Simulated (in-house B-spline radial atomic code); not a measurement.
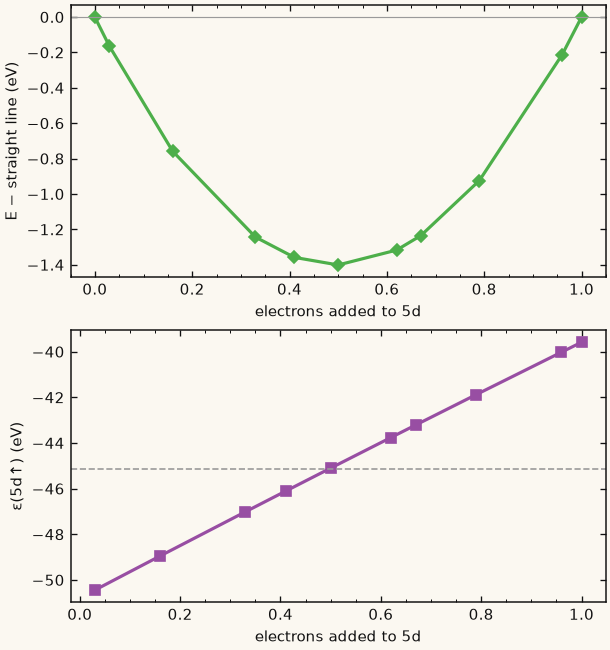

All numbers are computed, not measured: scalar-relativistic (spin-free one-electron X2C) BHandHLYP, spin-polarised, spherical fractional occupations, Fermi nucleus, basis-set limit (an in-house B-spline radial code). The occupation of the 5d shell is varied from Ta⁵⁺ ([Xe] 4f14) to Ta⁴⁺ ([Xe] 4f14 5d1 (high spin)), with spherical fractional occupations. The plot shows the total energy less the straight line between the end points, and the eigenvalue of 5d↑ (the dashed line is minus the energy to take the whole electron out).

Question: What does the shape say about the method?

Answer: The curve is convex (below the straight line), with the largest deviation among the points computed, −1.40 eV, at 0.5. The end points differ by 45.1 eV, the energy to take the electron out. The eigenvalue, which is the slope of the energy (Janak's theorem), moves from −50.4 eV at 0.03 to −39.6 eV at 1; for a straight line it would stay constant, and a parabola would sag by an eighth of this change, scaled to a whole electron, 1.40 eV. Convexity is the mark of the delocalisation error, which puts fractional charges too low; for p, d and f shells the spherical spreading of the fraction adds to it. Exact exchange at spherical fractional occupations leaves self-interaction in partly filled shells, which adds to the curvature.

Time and hardware: 11 timed runs behind this took 0.4 to 0.45 s of wall time each (median 0.43 s), on one thread (processor not recorded).
